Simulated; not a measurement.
# How the magnetic order of FeNi₃ melts

Awaruite (FeNi₃, space group Pm3̄m, No. 221), with a = 3.545 Å. Classical Heisenberg spins (864 of them), simulated by Monte Carlo with exchange couplings computed with PBEsol.

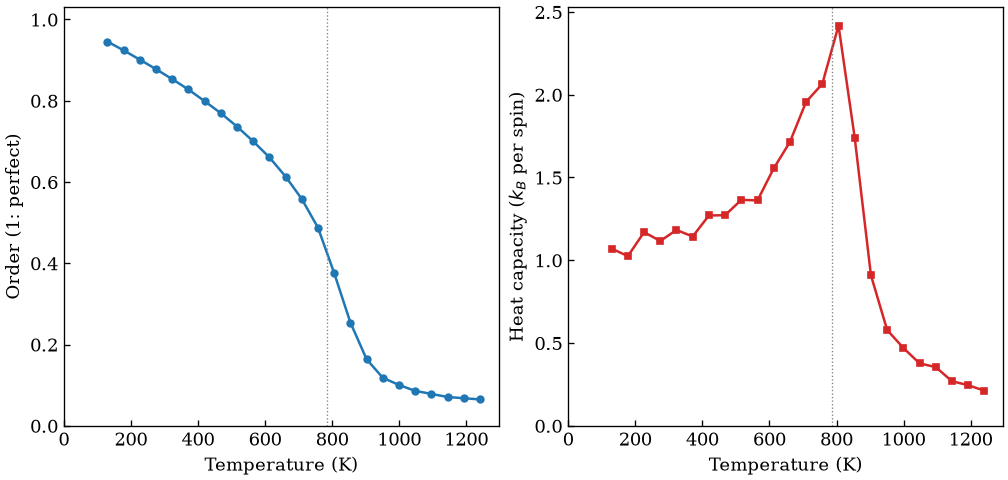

The heat capacity peaks near 785 K, where the ferromagnetic order breaks down; the grid of temperatures makes this uncertain by some 48 K. Mean-field theory with the same couplings puts the transition at 1073 K, about 40 % higher, because it leaves out the fluctuations of neighbouring spins. Couplings and temperature belong to the order that was computed; the real material may order differently. Above the peak a little order remains because the simulated piece of crystal is finite, and the scatter of the points is statistical. Towards low temperature the heat capacity tends to one k_B per spin, not to zero: the spins are classical vectors.

Cost of the run (SCF, exchange couplings and bands, from a saved state, PBEsol, spin-polarised, FeNi3, 4 atoms, k-mesh 12×12×12, cutoff 420 eV): 21 min of wall time on 4 threads of Arm Neoverse V2, shared host. The earlier runs whose files it reads are not counted.
